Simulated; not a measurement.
# Optical response of HgS (Cinnabar)

What colour and refractive index does HgS (Cinnabar) have at this level of theory?

Calculated with an electronic-structure code; DFT, PBE, plane-wave PAW, default files, scalar-relativistic, independent-particle optical response without local fields.

## Step 1: Starting point

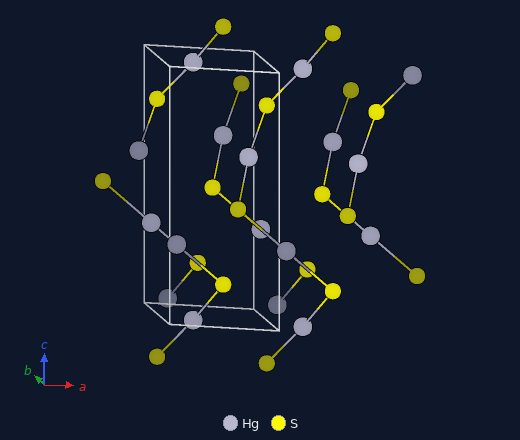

Start, viewed slightly off an axis; mercury light grey, sulfur yellow. 2×1×1 cells are drawn. Some periodic images of atoms are drawn too.

## Step 2: Ground state and bands

First the ground state: is it a metal or has it a gap?

This step: DFT, PBE, plane-wave PAW, default files, scalar-relativistic, ground state.

File input.yaml:

```yaml
crystal:
  lattice:
    - [4.145, 0.0, 0.0]
    - [-2.0725, 3.5896752987, 0.0]
    - [0.0, 0.0, 9.496]
  atoms:
    - { symbol: Hg, position: [0.2802, 0.2802, 0.0] }
    - { symbol: Hg, position: [0.0, 0.7198, 0.3333333333] }
    - { symbol: Hg, position: [0.7198, 0.0, 0.6666666667] }
    - { symbol: S, position: [0.5111, 0.5111, 0.5] }
    - { symbol: S, position: [0.0, 0.4889, 0.8333333333] }
    - { symbol: S, position: [0.4889, 0.0, 0.1666666667] }
kpoints:
  mp_grid: { grid: [6, 6, 3] }
  band_path:
    path:
      - [[0.0, 0.0, 0.0], [0.5, 0.0, 0.0], [0.33333333, 0.33333333, 0.0], [0.0, 0.0, 0.0], [0.0, 0.0, 0.5], [0.5, 0.0, 0.5], [0.33333333, 0.33333333, 0.5], [0.0, 0.0, 0.5]]
      - [[0.5, 0.0, 0.5], [0.5, 0.0, 0.0]]
      - [[0.33333333, 0.33333333, 0.0], [0.33333333, 0.33333333, 0.5]]
    npoints: 6
scf:
  occupations: { method: fermi_dirac, width: 0.05 }
  n_extra_bands: 10
hamiltonian:
  xc: pbe
  pseudopotentials: { kind: paw }
output:
  forces: true
  stress: true
  populations: true
  write_bands: true
  write_density: true
  write_potential: true
  elf: true
  volumetric_format: npy
```

Command:

```console
dft run input.yaml --threads 4 --pin off --max-ram 8192MiB --backend cpu --events-out ev --progress --plain --runs-dir out
```

Numbers of over 12 decimals in the logs are rounded to 6 here.

Log:

```text
scf.n_extra_bands = 10 over 39 filled bands (N_el = 78.0): the run solves 49 bands
Engine: dft, x86_64-unknown-linux-gnu
Pseudopotentials: kind: paw
Pseudopotential: Hg, paw, valence charge 20, recommended cutoff 420 eV (normal), Hg.paw
Pseudopotential: S, paw, valence charge 6, recommended cutoff 420 eV (normal), S.paw
Functional definition: PBE
  parameter kappa = 0.804
  parameter beta = 0.066725
  exchange = pbe_x(kappa = kappa, mu = beta*pi^2/3)
  correlation = pbe_c(beta = beta)
Crystal: 6 atoms, lattice volume = 141.293 Å³
Basis set: ecut = 420 eV, 2683 PW (Γ), exchange–correlation on 60×60×128 points (8 copies of the dense FFT grid, shifted against one another)
Bands: 49, of which v1, the nominal top of the filled ones, is band 39 counted from 1 (38 counted from 0)
Symmetry: 6 space group operations
Space group: P3221 (ITA 154), of the structure as read, at distance tolerance 5.2e-5 Å
k-points: 17 of 108 (time reversal used)
Non-local potential: Hg, projectors of the file, l = 0: 3, l = 1: 2, l = 2: 2, l = 3: 1
Non-local potential: S, projectors of the file, l = 0: 2, l = 1: 2, l = 2: 2
PAW form: soft (Blöchl's): semilocal exchange-correlation on the pseudo side does not see the compensation charge
PAW one-centre angular grid: Hg, 590 points (default); XC on 64 Gauss nodes
PAW one-centre angular grid: S, 110 points (default); XC on 64 Gauss nodes
Initial density: superposition of atomic densities (neutral atoms: chi_scale 0, normalization atom), corrected by the library's trained network
Initial wavefunctions: pseudopotential atomic-orbital guess
Functional: x = pbe(κ = 0.804, μ = 0.219515), c = pbe(β = 0.066725)
SCF iter   1: F=—  HF=-44147.271342 eV  |F-HF|=—  |Δ(HF+E_count)|=         —  Δρ=1.51e-3  dr2=2.36e-3  ethr=1.77e-3  ⟨swp⟩=6.8  Hψ=3463  notcnv=0  defer=9
preconditioner: auto → Resta (q_TF=auto, 2.471 Å⁻¹)  ε∞=5.4  [insulator: Δε(μ)=1.414 eV  Ē_g=10.942 eV  σ=0.050 eV  W_gap=1.00  n_scr=36 (ndim 8)  ℏωp=23.0 eV  f_vac=0.026  D(μ)=0.00/eV (n_scr^D=0)  ε∞_Penn≈5.4]
SCF iter   2: F=—  HF=-44147.272069 eV  |F-HF|=—  |Δ(HF+E_count)|=   7.27e-4  Δρ=7.51e-4  dr2=4.18e-4  ethr=3.02e-6  ⟨swp⟩=2.1  Hψ=1447  notcnv=0  defer=21
SCF iter   3: F=—  HF=-44147.272354 eV  |F-HF|=—  |Δ(HF+E_count)|=   2.85e-4  Δρ=2.12e-4  dr2=4.67e-5  ethr=5.37e-7  ⟨swp⟩=2.0  Hψ=1220  notcnv=0  defer=21
SCF iter   4: F=—  HF=-44147.272397 eV  |F-HF|=—  |Δ(HF+E_count)|=   4.33e-5  Δρ=4.47e-5  dr2=3.11e-6  ethr=5.98e-8  ⟨swp⟩=2.0  Hψ=1239  notcnv=0  defer=21
SCF iter   5: F=—  HF=-44147.272398 eV  |F-HF|=—  |Δ(HF+E_count)|=   1.19e-6  Δρ=1.68e-5  dr2=4.52e-7  ethr=3.99e-9  ⟨swp⟩=3.0  Hψ=1336  notcnv=0  defer=21
SCF iter   6: F=-44147.272399 eV  HF=-44147.272399 eV  |F-HF|=1.62e-8  |Δ(HF+E_count)|=   2.30e-7  Δρ=3.29e-6  dr2=1.71e-8  ethr=1.28e-10  ⟨swp⟩=14.2  Hψ=5566  notcnv=0
SCF 1 converged in 6 iterations: F = -44147.272399 eV  dr2 = 1.71e-8
  greatest PAW one-centre occupation: 1.000 electrons in one spin orbital (limit 2), on the Hg atom at site 2 (counted from 0), in its partial waves of l = 0
NSCF: frozen V_eff on 57 k-points
SCF converged after 6 iterations
Free energy (F): -44147.272399 eV
Harris-Foulkes:  -44147.272399 eV  (|F-HF|=1.62e-8)
Internal energy: -44147.272398 eV  (E = F + TS)
E sigma→0 (E₀):  -44147.272399 eV
Entropy (-TS):   -0.000000 eV (-0.000 meV/atom)
Fermi energy:    9.681073 eV
--- Per-component energies (eV) ---
  E_band       = -1423.340624
  E_kinetic    = 2130.965757
  E_local      = -9767.159560  (includes V_loc(G=0)·N_el)
  E_nonlocal   = 303.550664
  E_hartree    = 4147.619063
  E_xc         = -952.213305
  E_vxc        = -1048.658171  (∫ρ·V_xc dr)
  E_paw        = -31633.417878  (= ΣΔE_a)
  E_vpaw       = -1337.274030  (= ΣTr[D̂ρ^β])
  E_aug_tail   = 0.002792  (compensation charges beyond the density's cutoff)
  E_ewald      = -8376.619933
  E_smearing   = -0.000000  (= −TS)
  E_closure    = 0.000000  (closes the sum)
  Σ components = -44147.272399   (vs F -44147.272399, Δ=0.00e0)
--- Forces (eV/Å), atoms counted from 1 ---
  atom   1  Hg    -0.00677088    -0.01172750    -0.00000000
  atom   2  Hg    -0.00677088     0.01172750     0.00000000
  atom   3  Hg     0.01354175    -0.00000000     0.00000000
  atom   4  S     -0.16859235    -0.29201051     0.00000000
  atom   5  S     -0.16859235     0.29201051    -0.00000000
  atom   6  S      0.33718470     0.00000000     0.00000000
  max |Σ_I F_I| component: 1.11e-16 eV/Å
--- Stress (GPa, compression-positive) ---
        4.067416      -0.000000       0.000000
       -0.000000       4.067416      -0.000000
        0.000000      -0.000000       4.475146
  P = ⅓ Tr σ = 4.2033 GPa (42.033 kbar)
--- Band table (eV; the first three rows and the last of 17) ---
  k-point 0: bands = [... 35 lower, 7.5240, 8.5759, 8.8955, 8.8955, 10.3435, 12.2858, 12.2858, 13.8293, ... 6 higher]
  k-point 1: bands = [... 35 lower, 7.6563, 8.7956, 8.8336, 8.9280, 10.7953, 11.7515, 12.0099, 13.7336, ... 6 higher]
  k-point 2: bands = [... 35 lower, 7.8140, 8.1457, 8.5320, 8.7842, 10.8527, 12.4504, 12.7853, 13.1969, ... 6 higher]
  k-point 16: bands = [... 35 lower, 6.7839, 7.1675, 7.2421, 8.3704, 11.6067, 11.9525, 12.3288, 13.9694, ... 6 higher]
--- Löwdin populations: 6 sites ---
  site symbol       q [e]
     0     Hg     18.9787
     1     Hg     18.9787
     2     Hg     18.9787
     3      S      6.8411
     4      S      6.8411
     5      S      6.8411
  spilling = 0.006933 (of n_electrons = 78.000000)
```

It took 4.2 s on 4 threads of Intel Xeon Platinum 8488C (Sapphire Rapids), shared host; peak memory 0.73 GiB; 16 s of CPU time.

The column dr2 measures how far the density is from self-consistency, as an energy; F and HF (Harris–Foulkes) agree once it is small.

Numbers from this step:

- free energy: -44147.2724 eV
- Fermi energy: 9.681 eV
- gap by band count: 1.415 eV
- electrons: 78
- symmetry operations: 6
- pressure: 4.203 GPa
- volume: 141.3 Å³
- gap on the path: 1.414 eV
- least direct gap on the path: 1.448 eV

There is a gap, 1.41 eV on the path, so no carriers' term is needed. The cell is left with a pressure of 4.2 GPa and forces up to 0.34 eV/Å, as it stands unrelaxed at this level.

Electronic bands along the path, in eV, zero at the Fermi level; v1 is the highest filled band, c1 the lowest empty one:

```tsv
point	v4	v3	v2	v1	c1	c2	c3	c4
Γ	-2.16	-1.10	-0.79	-0.79	0.66	2.60	2.60	4.15
M	-2.79	-1.86	-1.50	-1.42	1.02	2.27	2.27	2.66
K	-3.38	-2.09	-1.57	-1.57	1.71	2.03	2.03	4.83
Γ	-2.16	-1.10	-0.79	-0.79	0.66	2.60	2.60	4.15
A	-2.06	-0.86	-0.79	-0.79	1.58	1.58	2.26	4.07
L	-2.56	-2.50	-1.49	-1.45	1.29	1.95	2.40	3.31
H	-2.79	-2.72	-2.72	-1.34	1.99	2.64	2.64	4.18
A	-2.06	-0.86	-0.79	-0.79	1.58	1.58	2.26	4.07
jump to L	-2.56	-2.50	-1.49	-1.45	1.29	1.95	2.40	3.31
M	-2.79	-1.86	-1.50	-1.42	1.02	2.27	2.27	2.66
jump to K	-3.38	-2.09	-1.57	-1.57	1.71	2.03	2.03	4.83
H	-2.79	-2.72	-2.72	-1.34	1.99	2.64	2.64	4.18
```

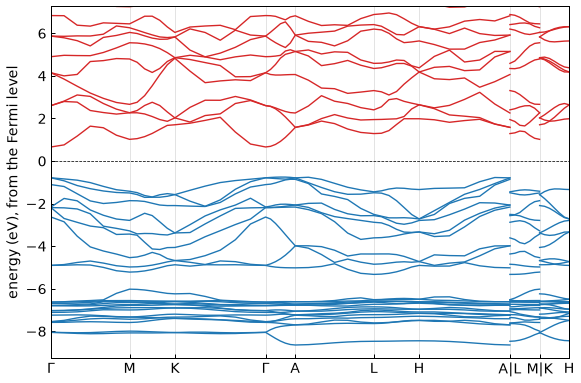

Electronic bands along the path; lines of filled and empty bands in two colours.

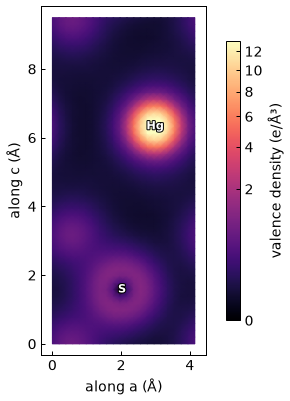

Valence density in the ac plane at fractional y = 0.000, with atoms of Hg and S within 0.2 Å of it. It is the smooth field of the valence electrons, not physical close to the nuclei. The colour scale is stretched toward low values.

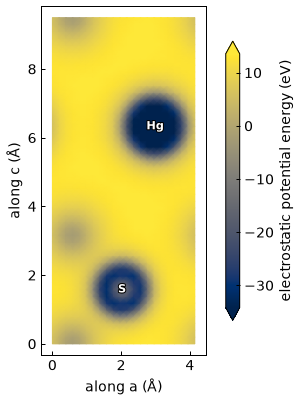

Electrostatic potential energy in the ac plane at fractional y = 0.000, with atoms of Hg and S within 0.2 Å of it. With pseudopotentials it is smooth inside the atoms' cores, unlike the true potential.

## Step 3: Spectrum

With the density converged, the vertical transitions are summed over the zone.

This step: DFT, PBE, plane-wave PAW, default files, scalar-relativistic, independent-particle optical response without local fields.

input.yaml, the sections that differ from step 2:

```yaml
kpoints:
  mp_grid: { grid: [6, 6, 3] }
scf:
  occupations: { method: fixed }
output:
  optics:
    e_range: [0, 20]
    de: 0.05
    sigma: 0.1
    nscf_kmesh: { grid: [6, 6, 3] }
    bands: { spectra_wanted_up_to: 20 }
# crystal, hamiltonian: as in step 2
```

Log:

```text
[...]
Crystal: 6 atoms, lattice volume = 141.293 Å³
Basis set: ecut = 420 eV, 2683 PW (Γ)
Bands: 47, of which v1, the nominal top of the filled ones, is band 39 counted from 1 (38 counted from 0)
Symmetry: 6 space group operations
[...]
k-points: 17 of 108 (time reversal used)
[...]
SCF iter   1: F=—  HF=-44147.271419 eV  |F-HF|=—  |Δ(HF+E_count)|=         —  Δρ=1.48e-3  dr2=2.12e-3  ethr=1.77e-3  ⟨swp⟩=5.2  Hψ=2816  notcnv=0  defer=98
[...]
SCF iter   9: F=-44147.272436 eV  HF=-44147.272436 eV  |F-HF|=1.46e-11  |Δ(HF+E_count)|=  1.46e-11  Δρ=2.67e-8  dr2=8.48e-13  ethr=1.00e-12  ⟨swp⟩=9.7  Hψ=2946  notcnv=0
SCF 1 converged in 9 iterations: F = -44147.272436 eV  dr2 = 8.48e-13
[...]
NSCF: frozen V_eff on 17 k-points
[...]
output.optics: what the bands over the 105 summed would add to eps1, eps2 and the energy-loss function is held between a lower and an upper bound (7 Lanczos steps). eps1, eps2 and their loss function (loss_summed_bands) are given on every row as the summed bands alone make them. Along an axis, on a row where the two bounds hold the loss function to about 1 % of the greater of itself and 0.5 % of |1/eps|, its cell (loss_completed) is given, with the completed eps1 and eps2 that it is formed of (a cell that is left empty reads nan in the table and null in the record). The two bounds hold it so along every axis on all 401 rows up to 20.000 eV. [rest of the remark cut]
SCF converged after 9 iterations
Free energy (F): -44147.272436 eV
[...]
Internal energy: -44147.272436 eV  (E = F + TS)
E sigma→0 (E₀):  -44147.272436 eV
Fermi energy:    8.928011 eV
[...]
--- Band table (eV; the first three rows and the last of 17) ---
  k-point 0: bands = [... 35 lower, 7.5240, 8.5759, 8.8955, 8.8955, 10.3435, 12.2858, 12.2858, 13.8294, ... 4 higher]
  k-point 1: bands = [... 35 lower, 7.6563, 8.7956, 8.8335, 8.9280, 10.7953, 11.7515, 12.0100, 13.7336, ... 4 higher]
  k-point 2: bands = [... 35 lower, 7.8140, 8.1457, 8.5320, 8.7842, 10.8527, 12.4504, 12.7853, 13.1969, ... 4 higher]
  k-point 16: bands = [... 35 lower, 6.7839, 7.1675, 7.2421, 8.3703, 11.6067, 11.9525, 12.3288, 13.9694, ... 4 higher]
```

It took 1.8 min on 4 threads; peak memory 1.5 GiB; 7 min of CPU time.

This step gave:

```
electronic dielectric constant ε∞, mean over x, y and z (by symmetry where fewer were run)                                                          : 9.205
absorption onset, first axis (α over 10⁴ cm⁻¹, or the direct gap if that lies higher)                                                               : 1.803 eV
main peak of Im epsilon, first axis                                                                                                                 : 3.968 eV
photocurrent from vertical transitions in a film 500 nm thick on a perfect mirror (two passes), AM1.5G, no front reflection, all carriers collected : 20.91 mA/cm²
least direct gap on the mesh                                                                                                                        : 1.448 eV
bands summed                                                                                                                                        : 105
spectra valid up to                                                                                                                                 : 29.35 eV
program's estimate of the k-sum error in Im epsilon                                                                                                 : 0.07 %
electrons in the f-sum                                                                                                                              : 47.45
```

The Im ε has structure finer than the step of the table below, so its rows give means over 2 eV, whole bins alone (the curve runs from 0 to 20 eV). Peaks (eV: height): E ∥ x or y 4.0: 17.3, 5.8: 9.16; E ∥ z 3.5: 18.6, 4.8: 15.3.

The Im ε by photon energy; means over each step:

```tsv
photon energy (eV)	E ∥ x or y	E ∥ z
2	1.45	2.88
4	11.8	14.9
6	6.78	5.90
8	3.47	3.56
10	2.54	2.57
12	1.81	1.70
14	1.21	0.918
16	0.983	0.976
18	0.798	0.821
```

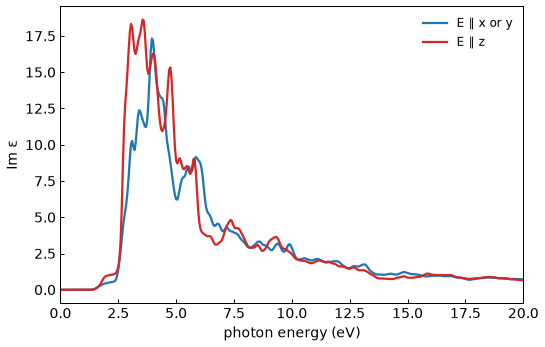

Im ε, plotted against photon energy.

Re ε against photon energy:

```tsv
photon energy (eV)	E ∥ x or y	E ∥ z
0	8.68	10.3
1	9.15	11.0
2	11.1	13.9
3	15.8	17.2
4	5.58	3.18
5	0.720	-3.03
6	-1.11	-4.51
7	-0.843	0.254
8	-0.697	-1.23
9	-0.321	0.132
10	-0.787	-1.01
11	-0.0879	-0.251
12	-0.247	-0.470
13	-0.0134	-0.337
14	0.107	-0.0122
15	0.169	0.300
16	0.348	0.386
17	0.298	0.243
18	0.550	0.483
19	0.505	0.392
20	0.535	0.435
```

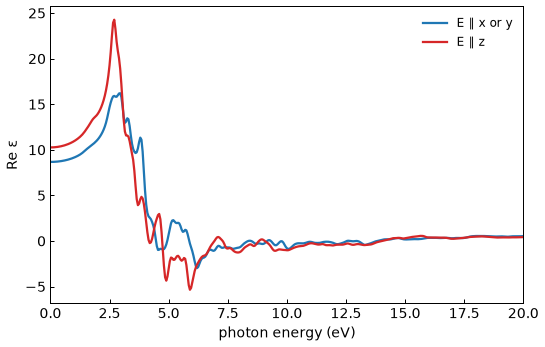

Re ε, plotted against photon energy.

The reflectivity at normal incidence has structure finer than the step of the table below, so its rows give means over 1 eV, whole bins alone (the curve runs from 0 to 20 eV). Peaks (eV: height): E ∥ x or y 4.0: 47.0, 6.2: 47.7, 10.1: 31.8, 13.3: 26.1; E ∥ z 4.1: 48.6, 4.8: 53.8, 6.0: 59.1, 7.9: 36.1, 9.5: 34.2.

Table of reflectivity at normal incidence by photon energy; means over each step:

```tsv
photon energy (eV)	E ∥ x or y (%)	E ∥ z (%)
1	25.5	28.9
2	29.6	34.0
3	38.5	45.6
4	43.5	45.8
5	37.0	46.9
6	41.5	48.3
7	34.3	30.3
8	29.1	32.7
9	25.8	27.4
10	26.9	32.2
11	22.6	25.2
12	21.9	25.6
13	21.1	25.6
14	16.2	18.6
15	12.8	9.21
16	10.8	9.07
17	9.88	10.4
18	6.51	7.27
19	6.77	8.15
```

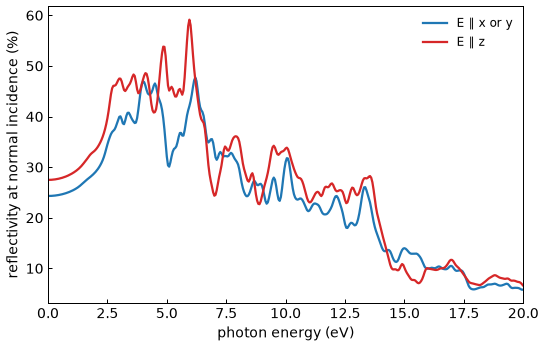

Reflectivity at normal incidence against photon energy.

The loss function −Im 1/ε at q → 0 has structure finer than the step of the table below, so its rows give means over 1 eV, whole bins alone (the curve runs from 0 to 20 eV). Peaks (eV: height): E ∥ x or y 13.9: 0.961, 17.6: 1.12; E ∥ z 14.2: 1.32, 17.4: 1.08.

Loss function −Im 1/ε at q → 0 against energy loss; means over each step:

```tsv
energy loss (eV)	E ∥ x or y	E ∥ z
1	5.0e-5	2.0e-5
2	0.00330	0.00355
3	0.0275	0.0277
4	0.0587	0.0664
5	0.123	0.0923
6	0.126	0.145
7	0.223	0.256
8	0.297	0.275
9	0.327	0.310
10	0.382	0.369
11	0.482	0.497
12	0.554	0.561
13	0.629	0.698
14	0.916	1.20
15	0.862	0.984
16	0.945	0.821
17	0.997	0.980
18	0.915	0.939
19	0.902	1.00
```

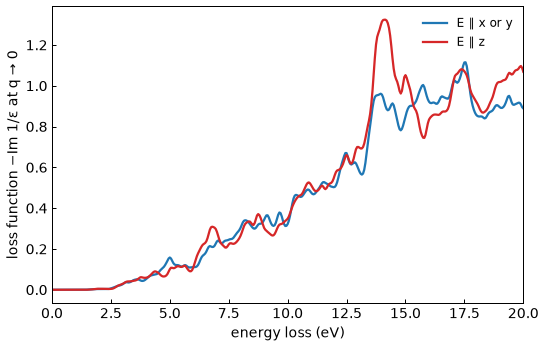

Loss function −Im 1/ε at q → 0 against energy loss.

Values under 1 per cm are given as 1. Absorption coefficient against photon energy:

```tsv
photon energy (eV)	E ∥ x or y (1/cm)	E ∥ z (1/cm)
0.00	1	1
2.00	14098	26097
4.00	1.0e6	1.0e6
6.00	1.4e6	1.4e6
8.00	1.1e6	1.3e6
10.00	1.4e6	1.4e6
12.00	1.3e6	1.3e6
14.00	9.7e5	8.8e5
16.00	9.4e5	9.9e5
18.00	8.2e5	8.6e5
20.00	8.8e5	8.3e5
```

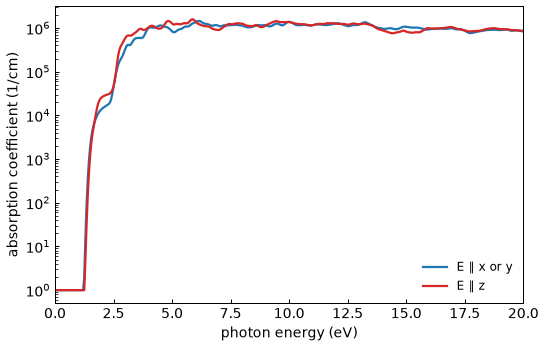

Absorption coefficient against photon energy.

Optical constants at common wavelengths, from n + ik = √ε:

```tsv
wavelength (nm)	n xy	k xy	R (%) xy	1/α xy	n z	k z	R (%) z	1/α z
1550	2.99	0.000	24.9	over 1 mm	3.27	0.000	28.2	over 1 mm
1064	3.06	0.000	25.7	over 1 mm	3.35	0.000	29.2	over 1 mm
633	3.32	0.067	28.8	747 nm	3.72	0.125	33.2	402 nm
450	4.03	0.619	37.2	58 nm	4.94	1.156	46.1	31 nm
405	4.01	1.258	39.9	26 nm	4.37	2.091	47.4	15 nm
308	3.33	2.513	46.9	9.8 nm	3.09	2.629	47.7	9.3 nm
248	1.87	1.669	32.1	12 nm	1.79	2.496	48.9	7.9 nm
```

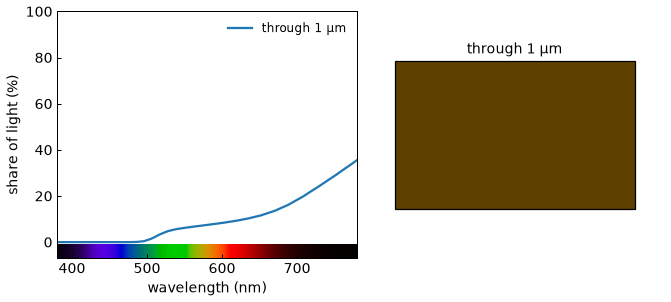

Light through 1 µm across the visible range, with the colour that it makes of daylight (sRGB).

A film 1 µm thick would pass 6 % of daylight and look yellow, dark in transmission (x = 0.508, y = 0.481). A larger true gap would move the edge to shorter wavelengths and change the colour.

At 1064 nm the birefringence n(z) − n(x) is +0.295: the crystal is uniaxial positive at this level.

The f-sum over the summed bands holds 47.4 of the cell's 78 electrons outside the frozen cores, 30 of which lie in bands more than 12 eV below the Fermi level, whose transitions come at higher energies. Up to 20 eV the strength has a mean oscillator energy of 6.2 eV, well above the main peak, so higher transitions carry much of it.

(Continued in part 2 of 2.)

[Logs are printed without paths, hosts, clocks, repeated set-up lines and the standing remarks that a program may print on its own settings, such as how far it seeks lower states.]

[Hosts, paths, dates, database ids (printed as entryN), source tags and the programs' standing remarks are cut or masked in the printed files.]
